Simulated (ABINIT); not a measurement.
The system is BaZrO3, space group Pm-3m.

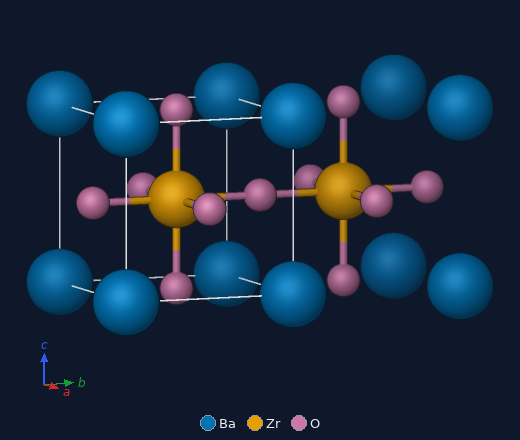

The structure (barium blue, zirconium orange, oxygen pink). 1×2×1 cells are drawn. Some periodic images of atoms are drawn too.

Symmetry: Pm-3m, No. 221, cubic system. Conventional cell: a = 4.150 Å, b = 4.150 Å, c = 4.150 Å, α = 90.00°, β = 90.00°, γ = 90.00°. Ba has 12 O at 2.93 Å nearest. Nearest to Zr lie 6 O at 2.07 Å. Nearest to O lie 2 Zr at 2.07 Å and 4 Ba at 2.93 Å. Farther neighbours and most contacts between anions are not listed.

```cif
data_structure
_symmetry_space_group_name_H-M 'P 1'
_symmetry_Int_Tables_number 1
_cell_length_a 4.1497
_cell_length_b 4.1497
_cell_length_c 4.1497
_cell_angle_alpha 90.000
_cell_angle_beta 90.000
_cell_angle_gamma 90.000
_cell_volume 71.46
loop_
_atom_site_label
_atom_site_type_symbol
_atom_site_fract_x
_atom_site_fract_y
_atom_site_fract_z
_atom_site_occupancy
Ba1 Ba 0.00000 0.00000 0.00000 1
Zr2 Zr 0.50000 0.50000 0.50000 1
O3 O 0.00000 0.50000 0.50000 1
O4 O 0.50000 0.00000 0.50000 1
O5 O 0.50000 0.50000 0.00000 1
```

Computed with ABINIT 10.8.3: DFT LDA, scalar-relativistic, plane waves, PseudoDojo norm-conserving pseudopotentials. Settings: cutoff 36 Ha, 6×6×6 k-mesh, nonlocal form spherical harmonics, fixed occupations, acoustic sum rule “1”, chneut 1.

**Question.** Predict the static dielectric tensor (ions relaxed, fixed cell).

Cubic symmetry reduces a second-rank tensor to one number. Polar modes add to the electronic screening, so the static value lies above ε∞ (4.89 on average), here by 57.76. The static dielectric tensor (ions relaxed, fixed cell) is isotropic, 62.65.

Static dielectric tensor (ions relaxed, fixed cell):

```
62.65  0.00  0.00
 0.00 62.65  0.00
 0.00  0.00 62.65
```

Measured cost of this study's runs, whether or not they are used above (ABINIT, LDA, BaZrO3, 5 atoms, k-mesh 6×6×6, cutoff 36 Ha), on shared hosts:

| run | hardware | wall time |
| --- | --- | --- |
| single point | 4 MPI ranks of Intel Xeon Platinum 8559C (Emerald Rapids) | 24 s |
| zone-centre linear response | 4 MPI ranks of Intel Xeon Platinum 8559C (Emerald Rapids) | 9.9 min |
| zone-centre analysis | 1 thread of Intel Xeon Platinum 8559C (Emerald Rapids) | 0.64 s |

Each time is that of one step. Some steps read the files of earlier runs, which need not all be listed here.

[Host names and launcher messages were left out of these logs when they were recorded.]

[Logs are printed without paths, hosts, clocks, repeated set-up lines and the standing remarks that a program may print on its own settings, such as how far it seeks lower states.]

[Hosts, paths, dates, database ids (printed as entryN), source tags and the programs' standing remarks are cut or masked in the printed files.]
